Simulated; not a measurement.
# SnO₂: what strain does to the gap

Cassiterite (SnO₂), tetragonal, space group P4₂/mnm (No. 136), with a = 4.758 Å and c = 3.200 Å. The plane perpendicular to [001] was stretched or squeezed and the cell left free along [001], as in a thin film on a substrate; bands by the unnamed code with r²SCAN. The gap is that between the band edges, searched over the whole zone.

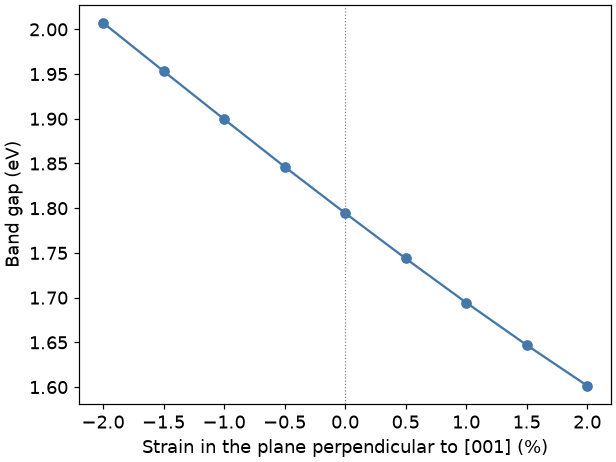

The gap is 1.79 eV without strain. At 0.5 % of compression it widens by 52 meV, at 0.5 % of stretching it narrows by 51 meV. r²SCAN as a rule gives gaps that are too small; their change with strain is more reliable. Spin–orbit coupling is left out.

Unless a measurement is named, the values are calculated.

Wall times in the study that this comes from, which may hold more runs than are used here (unnamed code, r2SCAN, SnO2, 6 atoms, cutoff 600 eV), all on 4 threads of Intel Xeon at 2.70GHz, shared host:

| run | k-mesh | dense mesh | runs | wall time |
| --- | --- | --- | --- | --- |
| SCF | 4×4×6 | – | 1 | 5 s |
| cell relaxation | 6×6×8 | – | 2 | 16 to 40 s each |
| relaxation of atoms | 6×6×8 | – | 18 | 17 to 31 s each |
| SCF, dense-mesh levels and bands, from a saved state | 6×6×8 | 8×8×10 | 7 | 11 to 16 s each |
| SCF and states at listed k-points, from a saved state | 6×6×8 | – | 9 | 11 to 15 s each |
| SCF, dense-mesh levels and bands, from a saved state | 6×6×8 | 6×6×10 | 2 | 9.7 to 12 s each |

Each time is that of one step. Some steps read the files of earlier runs, which need not all be listed here.
